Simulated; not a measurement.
# The hydrogen interstitial H_i (bond centre, by S) in ZnS (F-43m) at charge 0

How does the lattice of ZnS (F-43m) respond to H_i (bond centre, by S) at charge 0, and which states lie at the filling edge? The model is a cell of 54 host atoms with 1 H put in.

Calculated with an electronic-structure code; plane-wave PAW DFT, r2SCAN; relaxation and single points of a defect supercell.

### 1. The starting structure

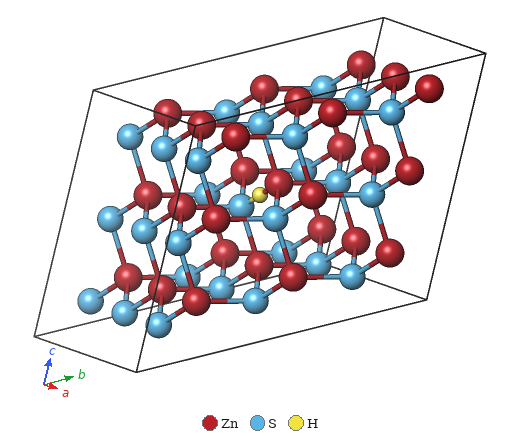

The starting structure, seen slightly off an axis (zinc red, sulfur blue, hydrogen yellow).

The cell holds 55 atoms: 27 Zn, 27 S and 1 H. Its edges and angles: a = 11.435 Å, b = 11.435 Å, c = 11.435 Å, α = 60.0°, β = 60.0°, γ = 60.0°. It derives from ZnS (space group F-43m). Nearest the centre at fractional (0.292, 0.625, 0.625): H55 at 0.00 Å, Zn35 at 1.17 Å, S10 at 1.17 Å, S28 at 2.94 Å, S16 at 2.94 Å, S12 at 2.94 Å, Zn29 at 2.94 Å, Zn33 at 2.94 Å.

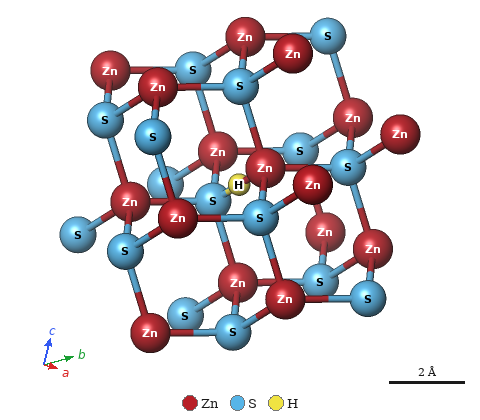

The atoms within 5 Å of the centre.

Structure file:

```xyz
55
Lattice="0.0000 8.0855 8.0855 8.0855 0.0000 8.0855 8.0855 8.0855 0.0000" Properties=species:S:1:pos:R:3 pbc="T T T"
Zn    0.0000    0.0000    0.0000
S     4.0427    4.0427    4.0427
Zn    2.6952    2.6952    0.0000
S     6.7379    6.7379    4.0427
Zn    5.3903    5.3903    0.0000
S     9.4331    9.4331    4.0427
Zn    2.6952    0.0000    2.6952
S     6.7379    4.0427    6.7379
Zn    5.3903    2.6952    2.6952
S     9.4331    6.7379    6.7379
Zn    8.0855    5.3903    2.6952
S    12.1282    9.4331    6.7379
Zn    5.3903    0.0000    5.3903
S     9.4331    4.0427    9.4331
Zn    8.0855    2.6952    5.3903
S    12.1282    6.7379    9.4331
Zn   10.7806    5.3903    5.3903
S    14.8234    9.4331    9.4331
Zn    0.0000    2.6952    2.6952
S     4.0427    6.7379    6.7379
Zn    2.6952    5.3903    2.6952
S     6.7379    9.4331    6.7379
Zn    5.3903    8.0855    2.6952
S     9.4331   12.1282    6.7379
Zn    2.6952    2.6952    5.3903
S     6.7379    6.7379    9.4331
Zn    5.3903    5.3903    5.3903
S     9.4331    9.4331    9.4331
Zn    8.0855    8.0855    5.3903
S    12.1282   12.1282    9.4331
Zn    5.3903    2.6952    8.0855
S     9.4331    6.7379   12.1282
Zn    8.0855    5.3903    8.0855
S    12.1282    9.4331   12.1282
Zn   10.7806    8.0855    8.0855
S    14.8234   12.1282   12.1282
Zn    0.0000    5.3903    5.3903
S     4.0427    9.4331    9.4331
Zn    2.6952    8.0855    5.3903
S     6.7379   12.1282    9.4331
Zn    5.3903   10.7806    5.3903
S     9.4331   14.8234    9.4331
Zn    2.6952    5.3903    8.0855
S     6.7379    9.4331   12.1282
Zn    5.3903    8.0855    8.0855
S     9.4331   12.1282   12.1282
Zn    8.0855   10.7806    8.0855
S    12.1282   14.8234   12.1282
Zn    5.3903    5.3903   10.7806
S     9.4331    9.4331   14.8234
Zn    8.0855    8.0855   10.7806
S    12.1282   12.1282   14.8234
Zn   10.7806   10.7806   10.7806
S    14.8234   14.8234   14.8234
H    10.1069    7.4117    7.4117
```

Screening for the image-charge correction: ε∞ = 6.09, ε0 = 9.21, computed on the host (DFPT, PBEsol, on the r2SCAN cell), and a cell off the functional's own equilibrium shifts the ionic part.

The cell's shortest repeat is 11.4 Å.

The run is spin-polarised, with the moment locked to 1 μB.

### 2. Geometry, r2SCAN

Each atom starts 0.05 Å or so off its site in a random direction: a symmetric start keeps its symmetry, and would miss off-centre moves and Jahn–Teller distortions. Forces are taken at one point at (¼, ¼, ¼). The electron count is odd, so at least one spin is unpaired; this run locks the moment at 1 μB.

Input file q0_M1.relax/input.yaml:

```yaml
crystal:
  lattice:
    - [0.0, 2.69516123, 2.69516123]
    - [2.69516123, 0.0, 2.69516123]
    - [2.69516123, 2.69516123, 0.0]
  atoms:
    - { symbol: Zn, position: [0.0, 0.0, 0.0] }
    - { symbol: S, position: [0.75, 0.75, 0.75] }
  supercell: [3, 3, 3]
  defects: [{ interstitial: { symbol: H, position: [0.291667, 0.625, 0.625] } }]
basis:
  ecutwfc: 500
  xc_grid: 2
hamiltonian:
  xc: r2scan
  pseudopotentials: { kind: paw, paw: { folder: soft_1 } }
kpoints:
  mp_grid: { grid: [1, 1, 1], shift: [0.25, 0.25, 0.25] }
magnetization:
  spin_polarized: true
  initial_magnetization: 1
  spin_locking: { lock_magnetization: hard }
scf:
  occupations: { method: fixed }
  max_iter: 100
output:
  forces: true
  charged_corrections: { epsilon: 6.09, static_epsilon: 9.21 }
relax:
  f_tol: 0.02
  max_steps: 80
  random_displacement: { amplitude: 0.05, seed: 409 }
checkpoint:
  write: "../q0_M1.relax.run"
  compress: false
  write_wavefunctions: true
  write_every: 100000
```

Run with:

```console
$ dft run input.yaml --threads 4 --pin off --max-ram 15073MiB --backend cpu --events-out ev --progress --plain --runs-dir out
```

Numbers of over 12 decimals in the logs are rounded to 6 here.

The program printed:

```text
[... repeated set-up lines and file paths are left out, and long positions are rounded to six places ...]
Warning: This run holds its total moment fixed (magnetization.spin_locking.lock_magnetization: hard) and mixes its density by anderson or broyden (scf.mixing.algorithm, typed or taken by auto). [...]
Engine: dft, aarch64-unknown-linux-gnu
Pseudopotentials: kind: paw
Pseudopotential: Zn, paw, valence charge 12, recommended cutoff 500 eV (meta_gga), soft_1/Zn.paw
Pseudopotential: S, paw, valence charge 6, recommended cutoff 500 eV (meta_gga), soft_1/S.paw
Pseudopotential: H, paw, valence charge 1, recommended cutoff 500 eV (meta_gga), soft_1/H.paw
Functional definition: r2SCAN
  parameter k0 = 0.174
  parameter k1 = 0.065
  parameter a1 = 4.9479
  exchange = r2scan_x(k0 = k0, k1 = k1, a1 = a1)
  correlation = r2scan_c
Crystal: 55 atoms, lattice volume = 1057.178 Å³
Basis set: ecut = 500 eV, 26813 PW (Γ), exchange–correlation on 180×180×180 points (8 copies of the dense FFT grid, shifted against one another)
Bands: 299, of which v1, the nominal top of the filled ones, is band 244 counted from 1 (243 counted from 0)
Symmetry: 1 space group operations
k-points: 1
Non-local potential: Zn, projectors of the file, l = 0: 2, l = 1: 2, l = 2: 3, l = 3: 1
Non-local potential: S, projectors of the file, l = 0: 2, l = 1: 2, l = 2: 1
Non-local potential: H, projectors of the file, l = 0: 2, l = 1: 1
PAW form: soft (Blöchl's): semilocal exchange-correlation on the pseudo side does not see the compensation charge
PAW frozen core: Zn, regenerated for the run's functional (the file was generated under x = pbe(κ = 0.804, μ = 0.219515), c = pbe(β = 0.066725))
PAW frozen core: S, regenerated for the run's functional (the file was generated under x = pbe(κ = 0.804, μ = 0.219515), c = pbe(β = 0.066725))
PAW one-centre angular grid: Zn, 590 points (default); XC on 160 Gauss nodes
PAW one-centre angular grid: S, 302 points (default); XC on 160 Gauss nodes
PAW one-centre angular grid: H, 302 points (default); XC on 160 Gauss nodes
Initial density: superposition of atomic densities (chi_scale 0.1, normalization cell, long waves kept (reshape's long-wave potential 0.02 eV rms))
Starting moments: Σ|m| = 1 μB on 55 of 55 sites
Initial wavefunctions: pseudopotential atomic-orbital guess
Functional: x = r2scan, c = r2scan; τ floored in thin density (d = 2e-4 eV/Å³)
SCF iter   1: F=—  HF=-114310.171548 eV  |F-HF|=—  |Δ(HF+E_count)|=         —  Δρ=2.84e-2 (↑2.62e-2 ↓2.84e-2)  dr2=1.81e1  dr2_τ=1.36e-1  dr2_m=1.66e-2  M=1.000 μB ∫|m|=1.000 μB  β_m=1.20  ethr=3.10e-3  ⟨swp⟩=5.0  Hψ=2566  notcnv=0  defer=98
preconditioner: auto → Resta (q_TF=auto, 2.398 Å⁻¹)  ε∞=5.4  [insulator: Δε(μ)=0.590 eV  Ē_g=12.052 eV  n_scr=258 (ndim 8)  ℏωp=25.2 eV  f_vac=0.000  ε∞_Penn≈5.4]
spin=Collinear: Resta preconditioning applied to the charge; magnetization (m = ρ↑ − ρ↓) channel mixes plain (no charge-response kernel on spin).
SCF iter   2: F=—  HF=-114308.579799 eV  |F-HF|=—  |Δ(HF+E_count)|=    1.59e0  Δρ=1.61e-2 (↑1.61e-2 ↓1.59e-2)  dr2=7.19e0  dr2_τ=1.54e-2  dr2_m=8.71e-4  M=1.000 μB ∫|m|=1.033 μB  β_m=1.20  ethr=3.10e-3  ⟨swp⟩=3.0  Hψ=1005  notcnv=0  defer=106  κ⁻¹=1.0e0(r=1)
SCF iter   3: F=—  HF=-114308.306508 eV  |F-HF|=—  |Δ(HF+E_count)|=   2.73e-1  Δρ=5.96e-3 (↑5.93e-3 ↓5.96e-3)  dr2=1.29e0  dr2_τ=3.80e-3  dr2_m=1.26e-3  M=1.000 μB ∫|m|=1.076 μB  β_m=1.20  ethr=1.48e-3  ⟨swp⟩=3.0  Hψ=990  notcnv=0  defer=107  κ⁻¹=3.7e-2(r=2)
SCF iter   4: F=—  HF=-114308.274275 eV  |F-HF|=—  |Δ(HF+E_count)|=   3.22e-2  Δρ=2.28e-3 (↑2.02e-3 ↓2.28e-3)  dr2=1.90e-1  dr2_τ=8.55e-4  dr2_m=1.06e-3  M=1.000 μB ∫|m|=1.093 μB  β_m=1.20  ethr=2.66e-4  ⟨swp⟩=3.0  Hψ=1530  notcnv=0  defer=107  κ⁻¹=8.3e-3(r=3)
SCF iter   5: F=—  HF=-114308.315473 eV  |F-HF|=—  |Δ(HF+E_count)|=   4.12e-2  Δρ=1.39e-3 (↑1.39e-3 ↓1.28e-3)  dr2=5.46e-2  dr2_τ=3.03e-4  dr2_m=6.03e-4  M=1.000 μB ∫|m|=1.083 μB  β_m=1.20  ethr=3.89e-5  ⟨swp⟩=3.5  Hψ=1071  notcnv=0  defer=107  κ⁻¹=5.3e-3(r=4)
SCF iter   6: F=—  HF=-114308.328804 eV  |F-HF|=—  |Δ(HF+E_count)|=   1.33e-2  Δρ=8.04e-4 (↑7.99e-4 ↓8.04e-4)  dr2=2.39e-2  dr2_τ=8.77e-5  dr2_m=1.33e-4  M=1.000 μB ∫|m|=1.079 μB  β_m=1.20  ethr=1.12e-5  ⟨swp⟩=3.5  Hψ=1209  notcnv=0  defer=107  κ⁻¹=3.2e-4(r=5)
SCF iter   7: F=—  HF=-114308.327893 eV  |F-HF|=—  |Δ(HF+E_count)|=   9.11e-4  Δρ=5.19e-4 (↑5.19e-4 ↓4.55e-4)  dr2=6.49e-3  dr2_τ=3.44e-5  dr2_m=1.10e-4  M=1.000 μB ∫|m|=1.081 μB  β_m=1.20  ethr=4.91e-6  ⟨swp⟩=3.5  Hψ=1208  notcnv=0  defer=107  κ⁻¹=2.4e-4(r=6)
SCF iter   8: F=—  HF=-114308.329021 eV  |F-HF|=—  |Δ(HF+E_count)|=   1.13e-3  Δρ=2.42e-4 (↑2.42e-4 ↓1.43e-4)  dr2=1.95e-3  dr2_τ=1.87e-5  dr2_m=1.28e-4  M=1.000 μB ∫|m|=1.081 μB  β_m=1.20  ethr=1.33e-6  ⟨swp⟩=2.0  Hψ=1116  notcnv=0  defer=107  κ⁻¹=6.9e-5(r=7)
SCF iter   9: F=—  HF=-114308.329247 eV  |F-HF|=—  |Δ(HF+E_count)|=   2.26e-4  Δρ=1.26e-4 (↑1.26e-4 ↓1.19e-4)  dr2=4.83e-4  dr2_τ=2.93e-6  dr2_m=3.95e-6  M=1.000 μB ∫|m|=1.080 μB  β_m=1.20  ethr=4.01e-7  ⟨swp⟩=3.0  Hψ=1237  notcnv=0  defer=107  κ⁻¹=8.4e-6(r=8)
SCF iter  10: F=—  HF=-114308.329679 eV  |F-HF|=—  |Δ(HF+E_count)|=   4.32e-4  Δρ=6.40e-5 (↑6.40e-5 ↓5.96e-5)  dr2=1.08e-4  dr2_τ=6.96e-7  dr2_m=2.29e-6  M=1.000 μB ∫|m|=1.080 μB  β_m=1.20  ethr=9.92e-8  ⟨swp⟩=3.0  Hψ=1019  notcnv=0  defer=107  κ⁻¹=7.6e-6(r=8)
SCF iter  11: F=—  HF=-114308.329798 eV  |F-HF|=—  |Δ(HF+E_count)|=   1.19e-4  Δρ=4.01e-5 (↑4.01e-5 ↓3.66e-5)  dr2=4.32e-5  dr2_τ=1.73e-7  dr2_m=2.19e-7  M=1.000 μB ∫|m|=1.080 μB  β_m=1.20  ethr=2.22e-8  ⟨swp⟩=2.5  Hψ=984  notcnv=0  defer=107  κ⁻¹=1.0e-5(r=8)
SCF iter  12: F=—  HF=-114308.329765 eV  |F-HF|=—  |Δ(HF+E_count)|=   3.30e-5  Δρ=1.72e-5 (↑1.63e-5 ↓1.72e-5)  dr2=1.19e-5  dr2_τ=6.18e-8  dr2_m=2.53e-7  M=1.000 μB ∫|m|=1.080 μB  β_m=1.20  ethr=8.88e-9  ⟨swp⟩=2.0  Hψ=943  notcnv=0  defer=107  κ⁻¹=5.0e-5(r=8)
SCF iter  13: F=-114308.329761 eV  HF=-114308.329758 eV  |F-HF|=3.05e-6  |Δ(HF+E_count)|=   7.52e-6  Δρ=1.05e-5 (↑1.05e-5 ↓1.03e-5)  dr2=1.60e-6  dr2_τ=9.94e-9  dr2_m=4.26e-8  M=1.000 μB ∫|m|=1.080 μB  ethr=2.05e-9  ⟨swp⟩=4.5  Hψ=2068  notcnv=0
SCF 1 converged in 13 iterations: F = -114308.329761 eV  dr2 = 1.60e-6
  greatest PAW one-centre occupation: 0.985 electrons in one spin orbital (limit 2), on the Zn atom at site 34 (counted from 0), in its partial waves of l = 2
relax step   1: F+E_penalty+E_count = -114308.32976058 eV  Δ(F+E_penalty+E_count) = +0.000e0 eV  max|allowed force component| = 1.149e1 eV/Å  Δτ_max = 0.0000 Å  (13 SCF iters, dr2 threshold 1.00e-5 eV, accepted)
[...]
relax step   6: F+E_penalty+E_count = -114313.90911900 eV  Δ(F+E_penalty+E_count) = -4.624e-2 eV  max|allowed force component| = 6.478e-2 eV/Å  Δτ_max = 0.1893 Å  (8 SCF iters, dr2 threshold 1.01e-5 eV, accepted)
relax step   7: F+E_penalty+E_count = -114313.91136694 eV  Δ(F+E_penalty+E_count) = -2.248e-3 eV  max|allowed force component| = 2.314e-2 eV/Å  Δτ_max = 0.0388 Å  (10 SCF iters, accepted)
SCF iter   1: F=—  HF=-114313.909904 eV  |F-HF|=—  |Δ(HF+E_count)|=         —  Δρ=1.53e-4 (↑1.53e-4 ↓1.21e-4)  dr2=4.59e-4  dr2_τ=3.04e-4  dr2_m=2.73e-5  M=1.000 μB ∫|m|=1.126 μB  β_m=1.20  ethr=7.40e-7  ⟨swp⟩=5.5  Hψ=1634  notcnv=0  defer=107
SCF iter   2: F=—  HF=-114313.911108 eV  |F-HF|=—  |Δ(HF+E_count)|=   1.20e-3  Δρ=9.20e-5 (↑9.20e-5 ↓8.90e-5)  dr2=1.89e-4  dr2_τ=7.93e-7  dr2_m=5.76e-7  M=1.000 μB ∫|m|=1.126 μB  β_m=1.20  ethr=9.43e-8  ⟨swp⟩=2.5  Hψ=1142  notcnv=0  defer=107  κ⁻¹=1.0e0(r=1)
SCF iter   3: F=—  HF=-114313.911107 eV  |F-HF|=—  |Δ(HF+E_count)|=   1.05e-6  Δρ=6.16e-5 (↑6.05e-5 ↓6.16e-5)  dr2=9.24e-5  dr2_τ=2.71e-7  dr2_m=4.42e-8  M=1.000 μB ∫|m|=1.126 μB  β_m=1.20  ethr=3.88e-8  ⟨swp⟩=2.0  Hψ=894  notcnv=0  defer=103  κ⁻¹=4.1e-2(r=2)
SCF iter   4: F=—  HF=-114313.911770 eV  |F-HF|=—  |Δ(HF+E_count)|=   6.62e-4  Δρ=1.18e-5 (↑9.78e-6 ↓1.18e-5)  dr2=7.14e-6  dr2_τ=1.87e-8  dr2_m=1.32e-7  M=1.000 μB ∫|m|=1.126 μB  β_m=1.20  ethr=1.90e-8  ⟨swp⟩=2.5  Hψ=958  notcnv=0  defer=101  κ⁻¹=2.8e-3(r=3)
SCF iter   5: F=—  HF=-114313.911771 eV  |F-HF|=—  |Δ(HF+E_count)|=   1.22e-6  Δρ=7.12e-6 (↑7.12e-6 ↓6.85e-6)  dr2=2.88e-6  dr2_τ=6.94e-9  dr2_m=2.28e-8  M=1.000 μB ∫|m|=1.126 μB  β_m=1.20  ethr=1.47e-9  ⟨swp⟩=2.5  Hψ=979  notcnv=0  defer=101  κ⁻¹=1.3e-3(r=4)
SCF iter   6: F=—  HF=-114313.911771 eV  |F-HF|=—  |Δ(HF+E_count)|=  7.71e-10  Δρ=3.42e-6 (↑3.42e-6 ↓3.17e-6)  dr2=5.43e-7  dr2_τ=2.27e-9  dr2_m=1.92e-8  M=1.000 μB ∫|m|=1.126 μB  β_m=1.20  ethr=5.91e-10  ⟨swp⟩=2.0  Hψ=956  notcnv=0  defer=101  κ⁻¹=6.3e-4(r=5)
SCF iter   7: F=—  HF=-114313.911771 eV  |F-HF|=—  |Δ(HF+E_count)|=   1.36e-7  Δρ=1.56e-6 (↑1.56e-6 ↓1.48e-6)  dr2=1.22e-7  dr2_τ=4.86e-10  dr2_m=5.42e-10  M=1.000 μB ∫|m|=1.126 μB  β_m=1.20  ethr=1.11e-10  ⟨swp⟩=2.5  Hψ=1197  notcnv=0  defer=101  κ⁻¹=7.3e-5(r=6)
SCF iter   8: F=-114313.911771 eV  HF=-114313.911771 eV  |F-HF|=1.52e-8  |Δ(HF+E_count)|=   4.19e-8  Δρ=8.95e-7 (↑8.95e-7 ↓8.89e-7)  dr2=3.60e-8  dr2_τ=1.52e-10  dr2_m=4.34e-10  M=1.000 μB ∫|m|=1.126 μB  ethr=2.05e-11  ⟨swp⟩=4.5  Hψ=2014  notcnv=0
SCF 8 converged in 8 iterations: F = -114313.911771 eV  dr2 = 3.60e-8
relax step   8: F+E_penalty+E_count = -114313.91177107 eV  Δ(F+E_penalty+E_count) = -4.041e-4 eV  max|allowed force component| = 4.927e-3 eV/Å  Δτ_max = 0.0131 Å  (8 SCF iters, accepted)
NSCF: frozen V_eff on 1 k-points
the band table was solved once a step of the walk had ended and its energy, with any forces and stress, was formed, with the checks that follow a solve (2659 applications of the Hamiltonian). They found nothing against the state; [...]
iter 1 solved again at ethr=7.39e-12 eV; its pass at ethr=3.10e-3 eV (dr2=3.60e-8 eV) is discarded
SCF iter   1: F=—  HF=-114313.911771 eV  |F-HF|=—  |Δ(HF+E_count)|=         —  Δρ=8.95e-7 (↑8.95e-7 ↓8.88e-7)  dr2=3.60e-8  dr2_τ=1.52e-10  dr2_m=4.33e-10  M=1.000 μB ∫|m|=1.126 μB  β_m=1.20  ethr=7.39e-12  ⟨swp⟩=1.0  Hψ=1660  notcnv=0
SCF iter   2: F=-114313.911771 eV  HF=-114313.911771 eV  |F-HF|=9.27e-9  |Δ(HF+E_count)|=   9.63e-9  Δρ=6.90e-7 (↑6.90e-7 ↓6.83e-7)  dr2=2.37e-8  dr2_τ=7.11e-11  dr2_m=1.84e-11  M=1.000 μB ∫|m|=1.126 μB  ethr=7.38e-12  ⟨swp⟩=3.5  Hψ=1522  notcnv=0
SCF 9 converged in 2 iterations: F = -114313.911771 eV  dr2 = 2.37e-8
NSCF: frozen V_eff on 1 k-points
the band table was solved once a step of the walk had ended and its energy, with any forces and stress, was formed, with the checks that follow a solve (1820 applications of the Hamiltonian). They found nothing against the state; [...]
SCF converged after 2 iterations
Stability not checked: this state was not tested for a lower state beside it, because the mixer in use, unlike msr1, does not test its closes by its own steps (another_mixer; see scf.mixing.algorithm and scf.lower_state_search)
Magnetization: 1.0000 μB (244.0000 up, 243.0000 down)
Absolute magnetization: 1.1386 μB (∫|ρ↑−ρ↓|, with the PAW one-centre terms)
Spin contamination: 0.0048 ħ² per cell (⟨S²⟩ above its minimum at these occupations)
Per-site moments (μB) at R_I (Å): [(1.2644255338700266e-5, 0.959712), (6.213234914044913e-5, 0.959322), (2.020383816151764e-5, 0.958428), [... 52 left out ...]
Free energy (F): -114313.911771 eV
Harris-Foulkes:  -114313.911771 eV  (|F-HF|=9.27e-9)
Internal energy: -114313.911771 eV  (E = F + TS)
E sigma→0 (E₀):  -114313.911771 eV
Fermi energy:    7.505184 (↑ 7.505184, ↓ 5.572055) eV
--- Per-component energies (eV) ---
  E_band       = -30.535232
  E_kinetic    = 6831.110221
  E_local      = -61379.721351  (includes V_loc(G=0)·N_el)
  E_nonlocal   = 23241.761465
  E_hartree    = 23479.414120
  E_xc         = -4170.167324
  E_vxc        = -3811.871790  (∫ρ·V_xc dr)
  E_paw        = -68402.101097  (= ΣΔE_a)
  E_vpaw       = -12055.583901  (= ΣTr[D̂ρ^β])
  E_aug_tail   = 0.001813  (compensation charges beyond the density's cutoff)
  E_vtau       = 184.940513  (kinetic-family band-sum trace: ∫τ·v_τ [+ j·A + Jᵃ·Aᵃ] dr)
  E_ewald      = -33906.315261
  E_core_change = -7.894357  (= ΣΔE_core)
  E_smearing   = -0.000000  (= −TS)
  E_closure    = -0.000000  (closes the sum)
  Σ components = -114313.911771   (vs F -114313.911771, Δ=0.00e0)
--- Forces (eV/Å), atoms counted from 1 ---
  atom   1  Zn     0.00244893    -0.00103411    -0.00118297
  atom   2  S     -0.00081983    -0.00057653     0.00328878
  [... 7 atoms left out ...]
  atom  10  S      0.00312251     0.00434378     0.00146461
  [... 1 atom left out ...]
  atom  12  S      0.00167596     0.00053740     0.00220315
  [... 3 atoms left out ...]
  atom  16  S     -0.00024205    -0.00000455     0.00178304
  atom  17  Zn    -0.00088849     0.00015732     0.00064361
  [... 10 atoms left out ...]
  atom  28  S      0.00099305    -0.00116129     0.00219553
  atom  29  Zn    -0.00026030    -0.00238637     0.00163274
  [... 3 atoms left out ...]
  atom  33  Zn    -0.00086680     0.00129055    -0.00195774
  [... 1 atom left out ...]
  atom  35  Zn    -0.00121083    -0.00014549    -0.00426960
  [... 11 atoms left out ...]
  atom  47  Zn    -0.00176693    -0.00100422    -0.00175717
  [... 7 atoms left out ...]
  atom  55  H     -0.00139293    -0.00094811    -0.00240125
  max |Σ_I F_I| component: 1.40e-3 eV/Å
--- Band table (eV) ---
  k-point 0 ↑: bands = ["-8.1052", "-7.7334", "-7.5786", "-7.4873", [... 291 left out ...] "12.9021", "12.9022", "12.9800", "12.9808"]
  k-point 0 ↓: bands = ["-8.0709", "-7.6817", "-7.4798", "-7.4798", [... 291 left out ...] "12.9083", "12.9084", "12.9942", "12.9947"]
--- Relaxed structure (8 steps of the walk, 8 accepted, 0 SCFs on fresh bases) ---
  F+E_penalty+E_count = -114313.91177107 eV   max|allowed force component| = 4.927e-3 eV/Å
  atoms:
    - { symbol: Zn, position: [0.001684, 0.000915, 0.000349] }
    - { symbol: S, position: [0.250334, 0.249750, 0.249213] }
    [... 7 atoms left out ...]
    - { symbol: S, position: [0.228292, 0.561553, 0.560842] }
    [... 1 atom left out ...]
    - { symbol: S, position: [0.250593, 0.583802, 0.922649] }
    [... 3 atoms left out ...]
    - { symbol: S, position: [0.250629, 0.923661, 0.583308] }
    - { symbol: Zn, position: [-0.011621, 0.668366, 0.667695] }
    [... 10 atoms left out ...]
    - { symbol: S, position: [0.590359, 0.583816, 0.583288] }
    - { symbol: Zn, position: [0.335144, 0.321651, 0.667750] }
    [... 3 atoms left out ...]
    - { symbol: Zn, position: [0.334993, 0.668263, 0.320842] }
    [... 1 atom left out ...]
    - { symbol: Zn, position: [0.345393, 0.678692, 0.677674] }
    [... 11 atoms left out ...]
    - { symbol: Zn, position: [0.666844, 0.334471, 0.667901] }
    [... 7 atoms left out ...]
    - { symbol: H, position: [0.286953, 0.620518, 0.618510] }
```

Run time: 11 min. Hardware: 4 threads of Arm Neoverse V1, shared host; peak memory 4.9 GiB.

(Part 1 of 2 ends here.)

[Logs are printed without paths, hosts, clocks, repeated set-up lines and the standing remarks that a program may print on its own settings, such as how far it seeks lower states.]

[Hosts, paths, dates, database ids (printed as entryN), source tags and the programs' standing remarks are cut or masked in the printed files.]

[A defect's name tells the site on which it was built; relaxed atoms can leave that site.]

[For some hosts the program warned that the k-mesh of the response run may be too coarse for force constants and the static dielectric constant; such warnings are not shown here.]
